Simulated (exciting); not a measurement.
## Core excitons at the Se K edge of MgSe

How far do the exchange and direct terms reshape the Se K edge of MgSe?

Calculated with exciting sodium; X-ray absorption, core-level Bethe-Salpeter equation, exchange and statically screened direct term, Tamm-Dancoff, all-electron LAPW+lo PBE.

The database entry behind the starting cell differs from later determinations by our own check (0.1 to 0.3 % short, probably kX units), so it need not match the best structure at ambient conditions.

## (1) Set-up

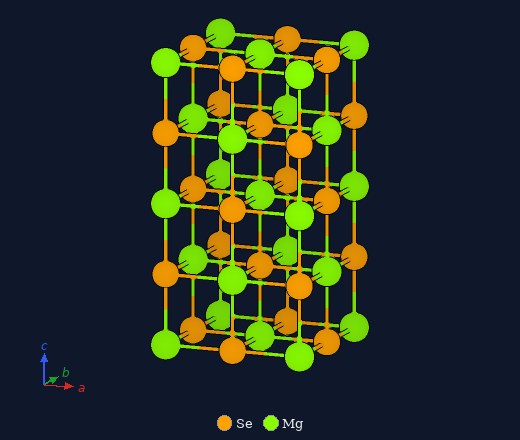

The starting structure, seen slightly off an axis (selenium orange, magnesium green). 1×1×2 cells are drawn. This picture shows the conventional cell, with its axes. Some periodic images of atoms are drawn too.

Coordinates:

```cif
data_structure
_symmetry_space_group_name_H-M 'Fm-3m'
_symmetry_Int_Tables_number 225
_cell_length_a 5.4510
_cell_length_b 5.4510
_cell_length_c 5.4510
_cell_angle_alpha 90.000
_cell_angle_beta 90.000
_cell_angle_gamma 90.000
_cell_volume 161.97
loop_
_atom_site_label
_atom_site_type_symbol
_atom_site_symmetry_multiplicity
_atom_site_Wyckoff_symbol
_atom_site_fract_x
_atom_site_fract_y
_atom_site_fract_z
_atom_site_occupancy
Se1 Se 4 b 0.50000 0.00000 0.00000 1
Mg1 Mg 4 a 0.00000 0.00000 0.00000 1
```

Differences between curves are given as r.m.s. difference over r.m.s. height.

## (2) Ground state

The species files are the program's own, with muffin-tin radii set in the input.

input.xml reads:

```
<input>
  <title>MgSe</title>
  <structure speciespath="." autormt="false" epslat="1.0e-5">
    <crystal>
      <basevect>0.0000000000 5.1504485517 5.1504485517</basevect>
      <basevect>5.1504485517 0.0000000000 5.1504485517</basevect>
      <basevect>5.1504485517 5.1504485517 0.0000000000</basevect>
    </crystal>
    <species speciesfile="Se.xml" rmt="2.300">
      <atom coord="0.5000000000 0.5000000000 0.5000000000"/>
    </species>
    <species speciesfile="Mg.xml" rmt="2.300">
      <atom coord="0.0000000000 0.0000000000 0.0000000000"/>
    </species>
  </structure>
  <groundstate do="fromscratch" xctype="GGA_PBE" ngridk="4 4 4" rgkmax="7" gmaxvr="14" nempty="8" swidth="0.001" maxscl="100" epsengy="1e-5"/>
</input>
```

Launch:

```
$ OMP_NUM_THREADS=1 mpirun -n 2 exciting
```

Output:

```text
EXCITING SODIUM started
********************************************************************************
* Ground-state run starting from atomic densities                              *
********************************************************************************
+ Starting initialization                                                      +
 Lattice vectors (cartesian) :
      0.0000000000      5.1504485517      5.1504485517
      5.1504485517      0.0000000000      5.1504485517
      5.1504485517      5.1504485517      0.0000000000
 Reciprocal lattice vectors (cartesian) :
     -0.6099648646      0.6099648646      0.6099648646
      0.6099648646     -0.6099648646      0.6099648646
      0.6099648646      0.6099648646     -0.6099648646
 Unit cell volume                           :     273.2531364920
 Brillouin zone volume                      :       0.9077671226
 Species :    1 (Se)
     parameters loaded from                 :    Se.xml
     name                                   :    selenium
     nuclear charge                         :     -34.00000000
     electronic charge                      :      34.00000000
     atomic mass                            :  143935.27480000
     muffin-tin radius                      :       2.30000000
     # of radial points in muffin-tin       :     350
     atomic positions (lattice) :
       1 :   0.00000000  0.00000000  0.00000000
 Species :    2 (Mg)
     parameters loaded from                 :    Mg.xml
     name                                   :    magnesium
     nuclear charge                         :     -12.00000000
     electronic charge                      :      12.00000000
     atomic mass                            :   44305.30463000
     muffin-tin radius                      :       2.30000000
     # of radial points in muffin-tin       :     300
     atomic positions (lattice) :
       1 :   0.50000000  0.50000000  0.50000000
 Total number of atoms per unit cell        :       2
 Spin treatment                             :    spin-unpolarised
 Number of Bravais lattice symmetries       :      48
 Number of crystal symmetries               :      48
 k-point grid                               :       4    4    4
 Total number of k-points                   :       8
 k-point set is reduced with crystal symmetries
 R^MT_min * |G+k|_max (rgkmax)              :       7.00000000
 Species with R^MT_min                      :       1 (Se)
 Maximum |G+k| for APW functions            :       3.04347826
 Maximum |G| for potential and density      :      14.00000000
 G-vector grid sizes                        :      36    36    36
 Total number of G-vectors                  :   12627
 Maximum angular momentum used for
     APW functions                          :       8
     computing H and O matrix elements      :       8
     potential and density                  :       8
     inner part of muffin-tin               :       2
 Total nuclear charge                       :     -46.00000000
 Total electronic charge                    :      46.00000000
 Total core charge                          :      20.00000000
 Total valence charge                       :      26.00000000
 Number of empty states                     :       8
 Total number of valence states             :      22
 Maximum Hamiltonian size                   :     160
 Maximum number of plane-waves              :     138
 Total number of local-orbitals             :      22
 Exchange-correlation type                  :      20
     Perdew-Burke-Ernzerhof, Phys. Rev. Lett. 77, 3865 (1996)
     Generalised gradient approximation (GGA)
 Smearing scheme                            :    Gaussian
 Smearing width                             :       0.00100000
 Using multisecant Broyden potential mixing
+ Ending initialization                                                        +
********************************************************************************
* Groundstate module started                                                   *
********************************************************************************
 Output level for this task is set to normal
+ Self-consistent loop started                                                 +
 Density and potential initialised from atomic data
+ SCF iteration number :    1                                                  +
 Total energy                               :     -2634.20123346
 _______________________________________________________________
 Fermi energy                               :         0.17627889
 Kinetic energy                             :      2686.86354757
 Coulomb energy                             :     -5216.39174130
 Exchange energy                            :      -102.54850698
 Correlation energy                         :        -2.12453275
 DOS at Fermi energy (states/Ha/cell)       :         0.00000000
 Electron charges :
     core                                   :        20.00000000
     core leakage                           :         0.00011217
     valence                                :        26.00000000
     interstitial                           :         3.00717680
     charge in muffin-tin spheres :
                  atom     1    Se          :        32.53358733
                  atom     2    Mg          :        10.45923587
     total charge in muffin-tins            :        42.99282320
     total charge                           :        46.00000000
 Estimated fundamental gap                  :         0.09378761
        valence-band maximum at    1      0.0000  0.0000  0.0000
     conduction-band minimum at    7      0.5000  0.5000  0.0000
[... further iterations ...]
| Convergence targets achieved. Performing final SCF iteration                 +
 Total energy                               :     -2630.66777957
 _______________________________________________________________
 Fermi energy                               :         0.18556831
 Kinetic energy                             :      2688.97316398
 Coulomb energy                             :     -5215.06446866
 Exchange energy                            :      -102.45070172
 Correlation energy                         :        -2.12577317
 DOS at Fermi energy (states/Ha/cell)       :         0.00000000
 Electron charges :
     core                                   :        20.00000000
     core leakage                           :         0.00011400
     valence                                :        26.00000000
     interstitial                           :         3.12791847
     charge in muffin-tin spheres :
                  atom     1    Se          :        32.34720817
                  atom     2    Mg          :        10.52487336
     total charge in muffin-tins            :        42.87208153
     total charge                           :        46.00000000
 Estimated fundamental gap                  :         0.06602543
        valence-band maximum at    1      0.0000  0.0000  0.0000
     conduction-band minimum at    7      0.5000  0.5000  0.0000
+ Self-consistent loop stopped                                                 +
 STATE.OUT is written
********************************************************************************
* Groundstate module stopped                                                   *
********************************************************************************
 Total time spent (seconds)                 :        12.64
- CAUTION! Warnings have been written in file WARNING.OUT !                    -
| EXCITING SODIUM stopped                                                      =
```

Elapsed: 14 s, on 2 MPI ranks of Arm Neoverse V2, shared host.

The warnings file holds hints only, no warning.

The mesh shows a gap of 1.80 eV. Core levels (Dirac, from the valence top):

```csv
atom,level,energy (eV)
Se,2s1/2,-1599.5
Se,2p1/2,-1434.1
Se,2p3/2,-1392.4
Se,3s1/2,-206.5
Se,3p1/2,-149.9
Se,3p3/2,-144.1
Mg,1s1/2,-1255.1
```

## (3) A richer basis for the empty states

Each species file gets more local orbitals, built from u and its energy derivative at 0.15 Ha and u at 0.9 Ha.

input.xml is that of step 2.

SPECIES.xml, added lines reads:

```
<lo l="L">  <!-- L = 0, 1, 2 -->
  <wf matchingOrder="0" trialEnergy="0.1500" searchE="false"/>
  <wf matchingOrder="1" trialEnergy="0.1500" searchE="false"/>
  <wf matchingOrder="0" trialEnergy="0.9000" searchE="false"/>
</lo>
```

Launch:

```
$ OMP_NUM_THREADS=1 mpirun -n 2 exciting
```

Output:

```text
EXCITING SODIUM started
********************************************************************************
* Ground-state run starting from atomic densities                              *
********************************************************************************
+ Starting initialization                                                      +
[... lattice and species ...]
 Spin treatment                             :    spin-unpolarised
 Number of Bravais lattice symmetries       :      48
[...]
+ Self-consistent loop stopped                                                 +
 STATE.OUT is written
********************************************************************************
* Groundstate module stopped                                                   *
********************************************************************************
 Total time spent (seconds)                 :        11.32
- CAUTION! Warnings have been written in file WARNING.OUT !                    -
| EXCITING SODIUM stopped                                                      =
[key lines of the parts left out:]
Total energy                               :     -2630.66810383
Fermi energy                               :         0.18602347
```

Elapsed: 12 s, on 2 MPI ranks.

Against the first ground state the total energy moves by -4 meV an atom and the gap by 0.00 eV.

(Continued in part 2 of 2.)

[Banner, clock and machine lines of the logs are left out without a mark of their own.]

[Logs are printed without paths, hosts, clocks, repeated set-up lines and the standing remarks that a program may print on its own settings, such as how far it seeks lower states.]

[Hosts, paths, dates, database ids (printed as entryN), source tags and the programs' standing remarks are cut or masked in the printed files.]
